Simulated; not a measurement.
**Run report: La2Sb, single-point calculation**

- system: La2Sb (I4/mmm, 6 atoms in the cell)
- method: DFT, PBE, plane waves, PAW, no spin polarisation

The structure derives from an entry of the Crystallography Open Database. Figures and captions count atoms from 1; the log counts them from 0 in places.

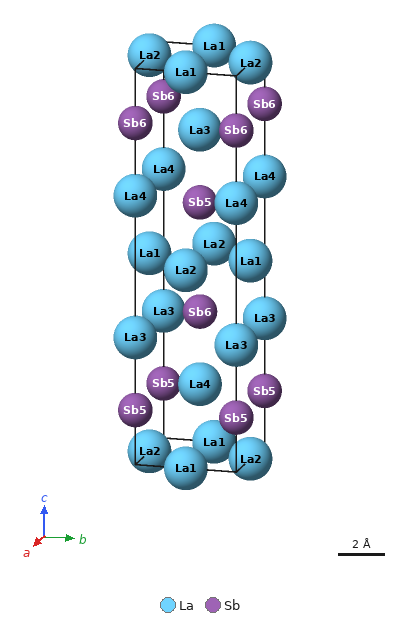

Fig. 1: The structure as given in the input (spheres-only view of the cell 2 times as large as that of the calculation, set on its symmetry axes, seen slightly off an axis; atoms are numbered from 1 in the order of the input). An atom can appear more than once, as a periodic image.

Input:
```yaml
crystal:
  lattice:
    - [-2.3281941324, 2.3281941324, 9.1183681387]
    - [2.3281941324, -2.3281941324, 9.1183681387]
    - [2.3281941324, 2.3281941324, -9.1183681387]
  atoms:
    - { symbol: La, position: [0.5, 0.0, 0.5] }
    - { symbol: La, position: [0.0, 0.5, 0.5] }
    - { symbol: La, position: [0.3209852921, 0.3209852921, 0.0] }
    - { symbol: La, position: [0.6790147079, 0.6790147079, 0.0] }
    - { symbol: Sb, position: [0.1377797701, 0.1377797701, 0.0] }
    - { symbol: Sb, position: [0.8622202299, 0.8622202299, 0.0] }
basis:
  ecutwfc: 420
kpoints:
  mp_grid: { grid: [7, 7, 7] }
hamiltonian:
  xc: pbe
scf:
  occupations: { method: gaussian, width: 0.05 }
output:
  forces: true
  eigenvalues: true
  stress: true
```

Run on 8 threads of Intel Xeon (Granite Rapids), 32 GiB of memory available, shared host.

Launch command:
```bash
dft run input.yaml --threads 8 --pin off --max-ram 14336MiB --backend cpu --events-out ev --progress --plain --runs-dir out
```

Output:
```
basis.fft_grid_basis auto: the FFT boxes are laid along the combinations [[1, 0, 1], [0, 1, 1], [0, 0, 1]] of the cell's own vectors, 4.656, 4.656 and 9.695 Å long. The dense box has 32×32×72 points. Along the cell's own vectors, as sized, it would have 72×72×72, 5.06 times as many. Of the 16 symmetry operations that the crystal satisfies within crystal.symmetry.tolerance (time reversal apart; of a slab, those that keep its plane) the dense box along the cell's own vectors carries 16, and the one as laid loses 12 of those. basis.fft_grid_basis: typed keeps the cell's own vectors: state it where this run's energies or levels are differenced outside the engine with another run's, or held beside a run that keeps those vectors.
Engine: dft, x86_64-unknown-linux-gnu
Pseudopotentials: kind: paw
Pseudopotential: La, paw, valence charge 11, recommended cutoff 420 eV (normal), La.paw
Pseudopotential: Sb, paw, valence charge 15, recommended cutoff 420 eV (normal), Sb.paw
Functional definition: PBE
  parameter kappa = 0.804
  parameter beta = 0.06672455060314922
  exchange = pbe_x(kappa = kappa, mu = beta*pi^2/3)
  correlation = pbe_c(beta = beta)
Crystal: 6 atoms, lattice volume = 197.704 Å³
Basis set: ecut = 420 eV, 3887 PW (Γ), FFT grids on a1+a3, a2+a3, a3, exchange–correlation on 64×64×144 points (8 copies of the dense FFT grid, shifted against one another)
Bands: 45, of which v1, the nominal top of the filled ones, is band 37 counted from 1 (36 counted from 0)
Symmetry: 16 space group operations
Space group: I4/mmm (ITA 139), of the structure as read, at distance tolerance 5.8e-5 Å
k-points: 40 of 343
Non-local potential: La, projectors of the file, l = 0: 3, l = 1: 2, l = 2: 2, l = 3: 3
Non-local potential: Sb, projectors of the file, l = 0: 2, l = 1: 2, l = 2: 2, l = 3: 2
PAW form: soft (Blöchl's): semilocal exchange-correlation on the pseudo side does not see the compensation charge
PAW one-centre angular grid: La, 590 points (default); XC on 64 Gauss nodes
PAW one-centre angular grid: Sb, 590 points (default); XC on 64 Gauss nodes
Initial density: superposition of atomic densities (neutral atoms: chi_scale 0, normalization atom), corrected by the library's trained network
Initial wavefunctions: pseudopotential atomic-orbital guess
Functional: x = pbe(κ = 0.804, μ = 0.2195149727645171), c = pbe(β = 0.06672455060314922)
SCF iter   1: F=—  HF=-37974.815485 eV  |F-HF|=—  |Δ(HF+E_count)|=         —  Δρ=3.69e-3  dr2=1.17e-1  ethr=1.77e-3  ⟨swp⟩=8.2  Hψ=8901  notcnv=0  defer=1
preconditioner: auto → Kerker (q_TF=auto, 2.316 Å⁻¹)  [metal: Δε(μ)=0.011 eV  Ē_g=11.060 eV  σ=0.050 eV  W_gap=0.12  n_scr=42 (ndim 8)  ℏωp=17.9 eV  f_vac=0.000  D(μ)=8.92/eV (n_scr^D=80)]
SCF iter   2: F=—  HF=-37974.803970 eV  |F-HF|=—  |Δ(HF+E_count)|=   1.15e-2  Δρ=1.99e-3  dr2=1.69e-2  ethr=1.58e-4  ⟨swp⟩=4.5  Hψ=2744  notcnv=0  defer=80
SCF iter   3: F=—  HF=-37974.801985 eV  |F-HF|=—  |Δ(HF+E_count)|=   1.99e-3  Δρ=1.12e-3  dr2=5.70e-3  ethr=2.29e-5  ⟨swp⟩=2.2  Hψ=2580  notcnv=0  defer=80
SCF iter   4: F=—  HF=-37974.801337 eV  |F-HF|=—  |Δ(HF+E_count)|=   6.48e-4  Δρ=2.46e-4  dr2=1.88e-4  ethr=7.70e-6  ⟨swp⟩=2.0  Hψ=2604  notcnv=0  defer=80
SCF iter   5: F=—  HF=-37974.801337 eV  |F-HF|=—  |Δ(HF+E_count)|=   7.00e-7  Δρ=8.04e-5  dr2=3.00e-5  ethr=2.54e-7  ⟨swp⟩=2.2  Hψ=3129  notcnv=0  defer=80
SCF iter   6: F=—  HF=-37974.801478 eV  |F-HF|=—  |Δ(HF+E_count)|=   1.41e-4  Δρ=2.13e-5  dr2=2.19e-6  ethr=4.06e-8  ⟨swp⟩=2.7  Hψ=3094  notcnv=0  defer=80
SCF iter   7: F=—  HF=-37974.801478 eV  |F-HF|=—  |Δ(HF+E_count)|=   1.14e-7  Δρ=6.76e-6  dr2=2.83e-7  ethr=2.96e-9  ⟨swp⟩=2.4  Hψ=3060  notcnv=0  defer=80
SCF iter   8: F=-37974.801478 eV  HF=-37974.801478 eV  |F-HF|=1.02e-8  |Δ(HF+E_count)|=   5.07e-9  Δρ=2.26e-6  dr2=1.98e-8  ethr=1.35e-10  ⟨swp⟩=18.1  Hψ=10502  notcnv=0
SCF 1 converged in 8 iterations: F = -37974.801478 eV  dr2 = 1.98e-8
  greatest PAW one-centre occupation: 0.995 electrons in one spin orbital (limit 2), on the Sb atom at site 5 (counted from 0), in its partial waves of l = 2
```

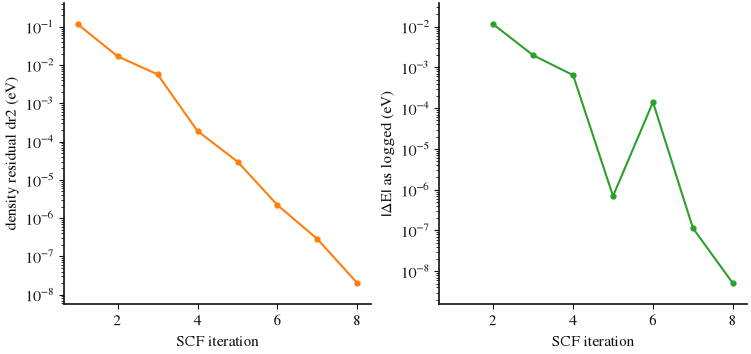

Fig. 2: Convergence of the self-consistent field: density residual dr2 and size of the energy change against the SCF iteration. The residual falls at every step.

```
SCF converged after 8 iterations
Free energy (F): -37974.801478 eV
Harris-Foulkes:  -37974.801478 eV  (|F-HF|=1.02e-8)
Internal energy: -37974.790611 eV  (E = F + TS)
E sigma→0 (E₀):  -37974.796044 eV
Entropy (-TS):   -0.010867 eV (-1.811 meV/atom)
Fermi energy:    11.358973 eV
--- Per-component energies (eV) ---
  E_band       = -450.845189
  E_kinetic    = 1187.954585
  E_local      = -4691.558730  (includes V_loc(G=0)·N_el)
  E_nonlocal   = 1107.020244
  E_hartree    = 1990.049071
  E_xc         = -836.114181
  E_vxc        = -785.616196  (∫ρ·V_xc dr)
  E_paw        = -30819.268413  (= ΣΔE_a)
  E_vpaw       = -1248.748886  (= ΣTr[D̂ρ^β])
  E_aug_tail   = -0.000004  (compensation charges beyond the density's cutoff)
  E_ewald      = -5912.873183
  E_smearing   = -0.010867  (= −TS)
  E_closure    = 0.000000  (closes the sum)
  Σ components = -37974.801478   (vs F -37974.801478, Δ=0.00e0)
--- Forces (eV/Å), atoms counted from 1 ---
  atom   1  La     0.00000000     0.00000000    -0.00000000
  atom   2  La     0.00000000     0.00000000     0.00000000
  atom   3  La     0.00000000     0.00000000     0.01403523
  atom   4  La     0.00000000     0.00000000    -0.01403523
  atom   5  Sb     0.00000000    -0.00000000     0.01437318
  atom   6  Sb     0.00000000    -0.00000000    -0.01437318
  max |Σ_I F_I| component: 6.94e-18 eV/Å
--- Stress (GPa, compression-positive) ---
       -0.033435      -0.000000       0.000000
       -0.000000      -0.033435       0.000000
        0.000000      -0.000000      -0.001877
  P = ⅓ Tr σ = -0.0229 GPa (-0.229 kbar)
--- Band table (eV; the first three rows and the last of 40) ---
  k-point 0: bands = ["-21.6549", "-21.6176", "-21.4246", "-20.9080", "-16.9786", "-16.9786", "-16.9725", "-16.9699", "-16.9684", "-16.9684", "-16.9683", "-16.9683", "-16.9667", "-16.9659", "-5.8383", "-5.8383", "-5.5440", "-5.4018", "-5.3610", "-5.3610", "-5.2181", "-5.2181", "-4.9578", "-4.6100", "-4.1138", "-4.1138", "2.0028", "2.5935", "7.8122", "9.3554", "9.4598", "9.5261", "9.5261", "10.2500", "10.2500", "10.5203", "10.7313", "11.0389", "11.3491", "11.9308", "11.9308", "12.5930", "12.7569", "12.7631", "12.7820"]
  k-point 1: bands = ["-21.6488", "-21.6189", "-21.3779", "-20.9580", "-16.9790", "-16.9789", "-16.9725", "-16.9703", "-16.9684", "-16.9682", "-16.9681", "-16.9680", "-16.9662", "-16.9654", "-5.9152", "-5.5535", "-5.5267", "-5.4067", "-5.3927", "-5.2898", "-5.2502", "-5.2228", "-4.9590", "-4.6580", "-4.5585", "-4.0742", "2.2305", "2.6593", "8.1449", "8.9085", "9.3126", "9.5110", "9.5261", "9.6381", "9.8212", "10.9332", "10.9612", "11.3155", "11.3689", "12.1513", "12.2179", "12.6066", "12.7616", "12.7629", "12.8053"]
  k-point 2: bands = ["-21.6364", "-21.6224", "-21.2688", "-21.0672", "-16.9787", "-16.9786", "-16.9722", "-16.9706", "-16.9688", "-16.9683", "-16.9676", "-16.9676", "-16.9649", "-16.9645", "-6.0742", "-5.5422", "-5.5127", "-5.4653", "-5.3997", "-5.2780", "-5.2268", "-5.2147", "-4.9257", "-4.7606", "-4.7212", "-3.9825", "2.5851", "2.6286", "8.6046", "8.7249", "8.8759", "8.9733", "9.0172", "9.5419", "10.6922", "10.7387", "11.2416", "11.2416", "12.1595", "12.6300", "12.6961", "12.7273", "12.7446", "12.7494", "12.8560"]
  k-point 39: bands = ["-21.6486", "-21.6217", "-21.3999", "-20.9345", "-16.9789", "-16.9788", "-16.9724", "-16.9704", "-16.9686", "-16.9682", "-16.9680", "-16.9679", "-16.9664", "-16.9657", "-5.7864", "-5.7712", "-5.5647", "-5.3991", "-5.3354", "-5.2984", "-5.2307", "-5.2305", "-5.0152", "-4.6351", "-4.2313", "-4.2166", "2.3213", "2.4618", "8.1284", "8.6149", "9.2777", "9.3159", "9.7341", "9.9152", "10.2667", "10.8580", "11.0130", "11.1828", "11.7929", "12.1602", "12.1670", "12.2832", "12.2961", "12.5403", "12.7647"]
```

Results in brief:

| quantity | value |
| --- | --- |
| outcome | converged |
| space group (tolerance 0.01 Å) | I4/mmm (139) |
| electrons treated | 74 |
| free energy | −37974.8015 eV |
| Fermi energy | 11.359 eV |
| gap on the k-point mesh | none (metallic) |
| pressure | −0.02 GPa |
| largest force (length of the vector) | 0.014 eV/Å |
| wall time | 2.1 s (CPU time 15 s) |
| peak memory | 1 GiB |

Notes:

Settings chosen away from the usual ones: kpoints.mp_grid.grid set to [7, 7, 7] (from [10, 10, 10]). These settings are looser than, or depart from, a standard set-up, so the numbers are not reference values for this system.
